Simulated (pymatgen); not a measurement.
# Replacing F by Cl in Ba₂ZnF₆: what the powder lines tell

Ba₂ZnF₆ in the tetragonal space group I4/mmm, with a = 4.200 Å and c = 16.339 Å (computed by DFT). Kinematic patterns for neutrons of 1.1545 Å, with 50 % of the F atoms replaced at random by Cl. Each pattern is scaled to its strongest line.

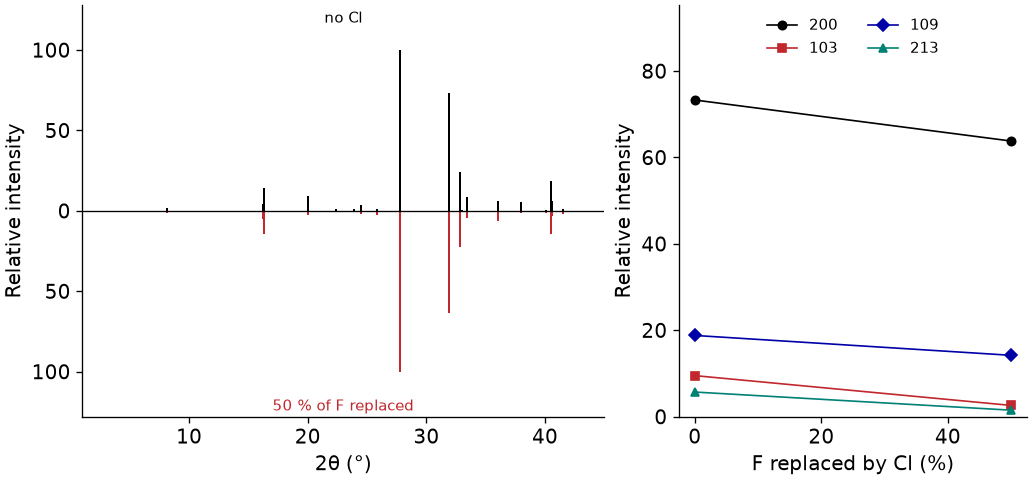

(200) at 31.91° changes most, from 73 % of the strongest line to 64 %. For neutrons F has a scattering length of 5.7 fm and Cl one of 9.6 fm, so the site's average goes to 7.6 fm. The cell was kept fixed, so the lines stay where they are; in a real solid solution the lattice constants would change too and shift them. The structure is taken as given: this run doesn't tell whether it is the form that the compound takes at room conditions.

What the underlying runs cost (pymatgen, neutron powder pattern, Ba2ZnF6): 2 runs, 1.2 to 1.3 s each, on 1 thread of Arm Neoverse V2, shared host.
